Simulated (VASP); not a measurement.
# A VASP study of Te (optB86b-vdW): structure first, properties next, part 3 of 4

Wanted: the relaxed cell of Te and its properties. The start is a computed cell from the Materials Project.

VASP 6.6.1; optB86b-vdW; plane waves and PAW (Te).

So far. Step 4 (Density, ELF and potential (optB86b-vdW)): In this run the pressure is 0.02 GPa, small enough to go on. Step 5 (Band structure (optB86b-vdW)): There is no gap at this level.

## (6) Density of states (optB86b-vdW)

Here the states are counted by energy and projected on the atoms. The mesh is finer than in the run before.

INCAR reads:

```
SYSTEM = Te
PREC = Accurate
ENCUT = 400
EDIFF = 1E-06
NELM = 100
ISMEAR = -5
SIGMA = 0.05
LREAL = .FALSE.
ALGO = Normal
GGA = MK
AGGAC = 0
LUSE_VDW = .TRUE.
PARAM1 = 0.1234
PARAM2 = 1
LASPH = .TRUE.
NBANDS = 22
LORBIT = 11
LWAVE = .FALSE.
LCHARG = .FALSE.
KPAR = 2
NEDOS = 2001
```

POSCAR reads:

```
Te
1.0
    3.7912755615     -2.1565374424      0.0128929789
    3.7912755615      2.1565374424      0.0128929789
   -0.0730910830      0.0000000000      5.9295237787
Te
3
Direct
    0.6843776954      0.6843776954      0.6639849155
    0.3156223046      0.3156223046      0.3360150845
    0.0000000000      0.0000000000      0.0000000000
```

KPOINTS reads:

```
Automatic mesh
0
Gamma
11 11 7
0 0 0
```

Potentials, in the order of the species: Te (PBE family, release 64).

Started as:

```sh
> mpirun -np 2 vasp_std
```

Log:

```text
[... set-up lines as in an earlier step ...]
 entering main loop
       N       E                     dE             d eps       ncg     rms          rms(c)
DAV:   1     0.592631912354E+02    0.59263E+02   -0.52254E+03 10296   0.519E+02
DAV:   2    -0.476286793262E+00   -0.59739E+02   -0.57056E+02 13366   0.103E+02
DAV:   3    -0.384504391855E+01   -0.33688E+01   -0.33377E+01 12872   0.237E+01
DAV:   4    -0.389878051001E+01   -0.53737E-01   -0.53762E-01 12642   0.363E+00
DAV:   5    -0.389993572980E+01   -0.11552E-02   -0.11561E-02 13124   0.503E-01    0.131E+01
DAV:   6    -0.390049529124E+01   -0.55956E-03   -0.15256E-02 12166   0.556E-01    0.804E+00
DAV:   7    -0.390615447792E+01   -0.56592E-02   -0.16182E-02 12372   0.645E-01    0.317E-01
DAV:   8    -0.390607722695E+01    0.77251E-04   -0.16469E-03 12282   0.191E-01    0.126E-01
DAV:   9    -0.390603721338E+01    0.40014E-04   -0.23256E-04 12670   0.730E-02    0.626E-02
DAV:  10    -0.390603201939E+01    0.51940E-05   -0.70022E-05 12258   0.363E-02    0.197E-02
DAV:  11    -0.390603869276E+01   -0.66734E-05   -0.95111E-06 12288   0.142E-02    0.708E-03
DAV:  12    -0.390603756521E+01    0.11276E-05   -0.93863E-07 10276   0.468E-03    0.283E-03
DAV:  13    -0.390603761685E+01   -0.51639E-07   -0.17402E-07  7608   0.222E-03
   1 F= -.39060376E+01 E0= -.39060376E+01  d E =0.000000E+00
 -----------------------------------------------------------------------------
|                                                                             |
|           W    W    AA    RRRRR   N    N  II  N    N   GGGG   !!!           |
|           W    W   A  A   R    R  NN   N  II  NN   N  G    G  !!!           |
|           W    W  A    A  R    R  N N  N  II  N N  N  G       !!!           |
|           W WW W  AAAAAA  RRRRR   N  N N  II  N  N N  G  GGG   !            |
|           WW  WW  A    A  R   R   N   NN  II  N   NN  G    G                |
|           W    W  A    A  R    R  N    N  II  N    N   GGGG   !!!           |
|                                                                             |
|     Tetrahedron method does not include variations of the Fermi             |
|     occupations, so forces and stress will be inaccurate. We suggest        |
|     using a different smearing scheme ISMEAR = 1 or 2 for metals in         |
|     relaxations.                                                            |
|                                                                             |
 -----------------------------------------------------------------------------
```

Elapsed: 91 s, on 2 MPI ranks of Intel Xeon 6975P-C (Granite Rapids), shared host; peak memory 1.1 GiB; 3 min of CPU time.

Parts of OUTCAR (step 6):

```text
   k-points           NKPTS =    234   k-points in BZ     NKDIM =    234   number of bands    NBANDS=     22

   NELECT =      18.0000    total number of electrons

 E-fermi :   6.5031

 k-point     1 :       0.0000    0.0000    0.0000
  band No.  band energies     occupation
    ...
      5       3.9478      2.00000
      6       4.2972      2.00000
      7       4.4500      2.00000
      8       4.7302      2.00000
      9       4.8248      2.00000
     10       7.5320     -0.00014
     11       7.5376      0.00000
     12       8.0624      0.00000
     13      11.4423      0.00000
     14      11.6730      0.00000
    ...

Total vdW correction in eV:      3.4552433

  Total       -0.1129584     -0.1158808      0.2794869      0.0000000      0.0000000      0.0329279
  in kB       -1.8664601     -1.9147485      4.6180827      0.0000000      0.0000000      0.5440820
  external PRESSURE =       0.2789580 kB  Pullay stress =       0.0000000 kB

 POSITION                                       TOTAL-FORCE (eV/Angst)
 -----------------------------------------------------------------------------------
      5.14080      0.00000      3.95476         0.015617      0.000000     -0.026979
      2.36866      0.00000      2.00055        -0.015617      0.000000      0.026979
      0.00000      0.00000      0.00000         0.000000      0.000000     -0.000000
 -----------------------------------------------------------------------------------
    total drift:                                0.000000      0.000000     -0.000000

  FREE ENERGIE OF THE ION-ELECTRON SYSTEM (eV)
  ---------------------------------------------------
  free  energy   TOTEN  =        -3.9060376169 eV

  energy  without entropy=       -3.9060376169  energy(sigma->0) =       -3.90603762

Total vdW correction in eV:      3.4552379

[... 6 parts as in an earlier step ...]

[... 10 further parts left out ...]
```

With tetrahedra the forces and stress of a metal are not exact derivatives of the energy.

This step gave:

| Quantity | Value |
| --- | --- |
| SCF cycles | 13 |
| irreducible k-points | 234 |
| free energy (TOTEN) | -3.906 eV |
| Fermi energy | 6.503 eV |
| pressure | 0.02790 GPa |
| DOS at the Fermi level | 0.1717 states/eV/cell |

The density of states has structure finer than the step of the table below, so its rows give means over 1 eV, whole bins alone (the curve runs from -12.0 to 6.35 eV). Peaks (eV: height): total -11.3: 2.90, -4.5: 3.30, -3.7: 3.45, 0.5: 2.81; Te p -4.5: 1.37, -3.7: 1.53, 0.5: 1.43, 1.3: 1.45; Te s -11.3: 1.91, -10.3: 1.41; Te d -0.8: 0.0412, 4.0: 0.227, 5.2: 0.284, 6.1: 0.307.

States under -12.0 eV and over 6.3 eV are left out. Table of density of states by energy, zero at the Fermi level; means over each step; values in states/eV/cell:

```
energy (eV)    total     Te p     Te s     Te d
        -11     1.80   0.0339     1.21  0.00284
        -10     1.20   0.0232    0.855  0.00190
         -9    0.288  0.00533    0.220   2.0e-5
         -8  0.00466   2.0e-5  0.00381        0
         -7        0        0        0        0
         -6    0.271    0.102  0.00180   4.3e-4
         -5     1.83    0.733   0.0209  0.00711
         -4     2.79     1.19   0.0551   0.0164
         -3     2.27    0.999   0.0703   0.0216
         -2     2.09    0.935   0.0823   0.0301
         -1     2.24     1.05   0.0985   0.0384
          0     1.06    0.525   0.0418   0.0205
          1     2.46     1.31   0.0663   0.0472
          2     2.15     1.24   0.0309   0.0377
          3     1.31    0.563  0.00801   0.0751
          4     1.30    0.103  0.00279    0.180
          5     1.28   0.0792  0.00269    0.201
```

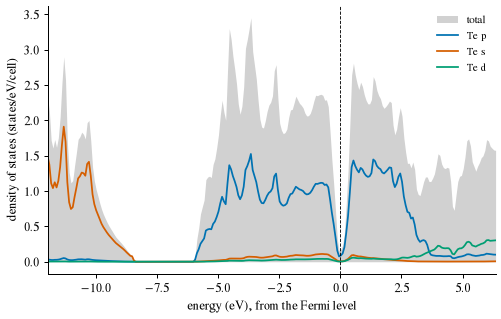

Density of states against energy.

The finer mesh and the other smearing move the Fermi level by -0.03 eV from the 7×7×5 run, a small shift, which tests the Fermi level alone. Of the states within 0.3 eV of the Fermi level, the largest shares in the PAW spheres are Te p 49 %. The rest lies in smaller channels or between the spheres.

## (7) Field gradients at the nuclei (optB86b-vdW)

Field gradients probe how far the charge around each nucleus departs from cubic symmetry; LASPH keeps the non-spherical terms inside the spheres.

INCAR reads:

```
SYSTEM = Te
PREC = Accurate
ENCUT = 400
EDIFF = 1E-07
NELM = 100
ISMEAR = 0
SIGMA = 0.05
LREAL = .FALSE.
ALGO = Normal
GGA = MK
AGGAC = 0
LUSE_VDW = .TRUE.
PARAM1 = 0.1234
PARAM2 = 1
LASPH = .TRUE.
NBANDS = 15
LORBIT = 11
LWAVE = .FALSE.
LCHARG = .FALSE.
KPAR = 2
LEFG = .TRUE.
```

POSCAR is that of step 6.

KPOINTS reads:

```
Automatic mesh
0
Gamma
7 7 5
0 0 0
```

Started as:

```sh
> mpirun -np 2 vasp_std
```

Log:

```text
[... set-up lines as in an earlier step ...]
 entering main loop
       N       E                     dE             d eps       ncg     rms          rms(c)
[... 11 cycles as in an earlier step ...]
DAV:  12    -0.390041183837E+01   -0.38330E-06   -0.11588E-06  2727   0.728E-03    0.326E-03
DAV:  13    -0.390041198102E+01   -0.14266E-06   -0.26793E-07  2614   0.328E-03    0.187E-03
DAV:  14    -0.390041202810E+01   -0.47078E-07   -0.55153E-08  1990   0.150E-03
ion   1
     0.0000000     0.0000000    -0.0000000    -0.4057007     0.5572790     0.5341141
     0.0000585     0.0000000    -0.0000000    -0.4057007     0.5572790     0.5341141
     0.0000806     0.0000000    -0.0000000    -0.4057007     0.5572790     0.5341141
     0.0001110     0.0000000    -0.0000000    -0.4057007     0.5572790     0.5341141
     0.0001528     0.0000000    -0.0000000    -0.4057008     0.5572790     0.5341141

     0.0000000     0.0000000    -0.0000000   -85.5131594    97.9439940   100.2175013
     0.0000585     0.0000000    -0.0000000   -85.4933506    97.9213509   100.1947133
     0.0000806     0.0000000    -0.0000000   -85.4828966    97.9093983   100.1827102
     0.0001110     0.0000000    -0.0000000   -85.4663152    97.8904382   100.1636861
     0.0001528     0.0000000    -0.0000000   -85.4401265    97.8604898   100.1336627

ion   2
     0.0000000     0.0000000    -0.0000000    -0.4057007     0.5572790     0.5341141
     0.0000585     0.0000000    -0.0000000    -0.4057007     0.5572790     0.5341141
     0.0000806     0.0000000    -0.0000000    -0.4057007     0.5572790     0.5341141
     0.0001110     0.0000000    -0.0000000    -0.4057007     0.5572790     0.5341141
     0.0001528     0.0000000    -0.0000000    -0.4057008     0.5572790     0.5341141

     0.0000000     0.0000000    -0.0000000   -85.5131594    97.9439940   100.2175013
     0.0000585     0.0000000    -0.0000000   -85.4933506    97.9213509   100.1947133
     0.0000806     0.0000000    -0.0000000   -85.4828966    97.9093983   100.1827102
     0.0001110     0.0000000    -0.0000000   -85.4663152    97.8904382   100.1636861
     0.0001528     0.0000000    -0.0000000   -85.4401265    97.8604898   100.1336627

ion   3
     0.0000000     0.0000000     0.0000000    -0.4838135    -1.0954964    -0.9005380
     0.0000585     0.0000000     0.0000000    -0.4838135    -1.0954964    -0.9005380
     0.0000806     0.0000000     0.0000000    -0.4838135    -1.0954964    -0.9005380
     0.0001110     0.0000000     0.0000000    -0.4838135    -1.0954964    -0.9005380
     0.0001528     0.0000000     0.0000000    -0.4838135    -1.0954964    -0.9005380

     0.0000000     0.0000000     0.0000000   -97.9766075  -208.1915116  -174.3681544
     0.0000585     0.0000000     0.0000000   -97.9538319  -208.1434893  -174.3284521
     0.0000806     0.0000000     0.0000000   -97.9418068  -208.1181497  -174.3075373
     0.0001110     0.0000000     0.0000000   -97.9227302  -208.0779604  -174.2743869
     0.0001528     0.0000000     0.0000000   -97.8925948  -208.0144889  -174.2220669

   1 F= -.39004120E+01 E0= -.38994934E+01  d E =-.183729E-02
```

Wall time 62 s (2 MPI ranks); peak memory 0.8 GiB.

OUTCAR, selected parts (step 7):

```text
   NELECT =      18.0000    total number of electrons

 E-fermi :   6.5319

 k-point     1 :       0.0000    0.0000    0.0000
  band No.  band energies     occupation
    ...
      5       3.9532      2.00000
      6       4.2988      2.00000
      7       4.4482      2.00000
      8       4.7344      2.00000
      9       4.8205      2.00000
     10       7.5339      0.00000
     11       7.5366      0.00000
     12       8.0627      0.00000
     13      11.4432      0.00000
     14      11.6740      0.00000
    ...

Total vdW correction in eV:      3.4559412

  Total        0.0011100     -0.0026257      0.0287311      0.0000000      0.0000000     -0.0078641
  in kB        0.0183408     -0.0433855      0.4747364      0.0000000      0.0000000     -0.1299413
  external PRESSURE =       0.1498972 kB  Pullay stress =       0.0000000 kB

 POSITION                                       TOTAL-FORCE (eV/Angst)
 -----------------------------------------------------------------------------------
      5.14080      0.00000      3.95476        -0.009358      0.000000      0.002405
      2.36866      0.00000      2.00055         0.009358      0.000000     -0.002405
      0.00000      0.00000      0.00000        -0.000000     -0.000000      0.000000
 -----------------------------------------------------------------------------------
    total drift:                                0.000000      0.000000     -0.000000

  FREE ENERGIE OF THE ION-ELECTRON SYSTEM (eV)
  ---------------------------------------------------
  free  energy   TOTEN  =        -3.9004120281 eV

  energy  without entropy=       -3.8985747356  energy(sigma->0) =       -3.89949338

Total vdW correction in eV:      3.4559344

 Electric field gradients after diagonalization (V/A^2)
 (convention: |V_zz| > |V_xx| > |V_yy|)
----------------------------------------------------------------------
 ion       V_xx      V_yy      V_zz     asymmetry (V_yy - V_xx)/ V_zz
----------------------------------------------------------------------
   1     144.886    55.506  -200.393       0.446
   2     144.886    55.506  -200.393       0.446
   3    -252.176  -101.204   353.380       0.427
----------------------------------------------------------------------

[... 9 parts as in an earlier step ...]

[... 8 further parts left out ...]
```

This step gave:

- SCF cycles: 14
- bands: 15
- irreducible k-points: 72
- free energy (TOTEN): -3.900 eV
- Fermi energy: 6.532 eV
- pressure: 0.01499 GPa

Electric field gradients, by row:

```
atom  Vxx (V/Å²)  Vyy (V/Å²)  Vzz (V/Å²)  asymmetry
 Te1       144.9       55.51      -200.4      0.446
 Te2       144.9       55.51      -200.4      0.446
 Te3      -252.2      -101.2       353.4      0.427
```

The largest gradient, 353.38 V/Å², sits on Te3; the stable nuclei of Te have no quadrupole moment in their ground state, so NMR and NQR don't see it.

## (8) Optical spectrum (optB86b-vdW)

LOPTICS sums transitions from filled to empty bands. The mesh is finer than in the run before. NBANDS is raised for it.

Edit INCAR of step 7 so:

```diff
@@ -3,3 +3,3 @@
 ENCUT = 400
-EDIFF = 1E-07
+EDIFF = 1E-06
 NELM = 100
@@ -15,3 +15,3 @@
 LASPH = .TRUE.
-NBANDS = 15
+NBANDS = 33
 LORBIT = 11
@@ -20,2 +20,4 @@
 KPAR = 2
-LEFG = .TRUE.
+LOPTICS = .TRUE.
+NEDOS = 1500
+CSHIFT = 0.1
```

POSCAR is that of step 7.

KPOINTS reads:

```
Automatic mesh
0
Gamma
11 11 7
0 0 0
```

Started as:

```sh
> mpirun -np 2 vasp_std
```

Log:

```text
[... set-up lines as in an earlier step ...]
 entering main loop
       N       E                     dE             d eps       ncg     rms          rms(c)
DAV:   1     0.588117271771E+02    0.58812E+02   -0.48519E+03 15444   0.346E+02
DAV:   2    -0.775096063275E+00   -0.59587E+02   -0.56494E+02 19432   0.812E+01
DAV:   3    -0.385538307596E+01   -0.30803E+01   -0.30410E+01 19640   0.168E+01
DAV:   4    -0.389954594919E+01   -0.44163E-01   -0.44150E-01 18564   0.235E+00
DAV:   5    -0.390063380196E+01   -0.10879E-02   -0.10878E-02 19597   0.377E-01    0.130E+01
DAV:   6    -0.390146148319E+01   -0.82768E-03   -0.10875E-02 18653   0.353E-01    0.800E+00
DAV:   7    -0.390715763748E+01   -0.56962E-02   -0.13330E-02 18715   0.430E-01    0.310E-01
DAV:   8    -0.390689424174E+01    0.26340E-03   -0.18084E-03 18582   0.142E-01    0.126E-01
DAV:   9    -0.390688908103E+01    0.51607E-05   -0.19768E-04 19404   0.484E-02    0.711E-02
DAV:  10    -0.390690727516E+01   -0.18194E-04   -0.59786E-05 18491   0.258E-02    0.222E-02
DAV:  11    -0.390690554552E+01    0.17296E-05   -0.83353E-06 18710   0.102E-02    0.120E-02
DAV:  12    -0.390690593319E+01   -0.38767E-06   -0.11582E-06 18142   0.359E-03
   1 F= -.39069059E+01 E0= -.39062775E+01  d E =-.125688E-02
 optical routines
 imaginary and real dielectric function
 recalculating local potential from charge density
 direction            1
 direction            2
 direction            3
```

Wall time 3 min (2 MPI ranks); peak memory 1.6 GiB.

From OUTCAR (step 8):

```text
   k-points           NKPTS =    234   k-points in BZ     NKDIM =    234   number of bands    NBANDS=     33

   NELECT =      18.0000    total number of electrons

 E-fermi :   6.4920

 k-point     1 :       0.0000    0.0000    0.0000
  band No.  band energies     occupation
    ...
      5       3.9516      2.00000
      6       4.2981      2.00000
      7       4.4484      2.00000
      8       4.7308      2.00000
      9       4.8205      2.00000
     10       7.5326      0.00000
     11       7.5366      0.00000
     12       8.0620      0.00000
     13      11.4420      0.00000
     14      11.6734      0.00000
    ...

  Total       -0.0962291     -0.0255930      0.1210549      0.0000000      0.0000000     -0.0066945
  in kB       -1.5900345     -0.4228838      2.0002420      0.0000000      0.0000000     -0.1106165
  external PRESSURE =      -0.0042255 kB  Pullay stress =       0.0000000 kB

 POSITION                                       TOTAL-FORCE (eV/Angst)
 -----------------------------------------------------------------------------------
      5.14080      0.00000      3.95476        -0.008055      0.000000     -0.003989
      2.36866      0.00000      2.00055         0.008055      0.000000      0.003989
      0.00000      0.00000      0.00000        -0.000000      0.000000      0.000000
 -----------------------------------------------------------------------------------
    total drift:                                0.000000     -0.000000     -0.000000

  FREE ENERGIE OF THE ION-ELECTRON SYSTEM (eV)
  ---------------------------------------------------
  free  energy   TOTEN  =        -3.9069059332 eV

  energy  without entropy=       -3.9056490536  energy(sigma->0) =       -3.90627749

Total vdW correction in eV:      3.4548313

Total vdW correction in eV:      3.4548313

 plasma frequency squared (from intraband transitions) (eV^2)
  --------------------------------------------------------------------------------------
      11.092       0.000      -6.953
       0.000      20.450       0.000
      -6.953       0.000      25.264

[... 7 parts as in an earlier step ...]

[... 9 further parts left out ...]
```

These are independent-particle spectra without excitons or local fields, and fine structure depends on the mesh and on CSHIFT. The intraband (Drude) part is not in this spectrum.

This step gave:

```
SCF cycles              : 12
bands                   : 33
irreducible k-points    : 234
free energy (TOTEN)     : -3.907 eV
energy at zero smearing : -3.906 eV
Fermi energy            : 6.492 eV
pressure                : -4.23e-4 GPa
```

[end of part 3 of 4]

[Lines on the potential files, build, host, timing and source positions are cut from VASP's logs without a mark.]

[Logs are printed without paths, hosts, clocks, repeated set-up lines and the standing remarks that a program may print on its own settings, such as how far it seeks lower states.]

[Hosts, paths, dates, database ids (printed as entryN), source tags and the programs' standing remarks are cut or masked in the printed files.]

[A measured line is paired with the nearest computed mode of its activity, which favours agreement.]

[In band tables of VASP the shares of atoms and orbitals are scaled to a sum of 1 inside the atoms' spheres.]
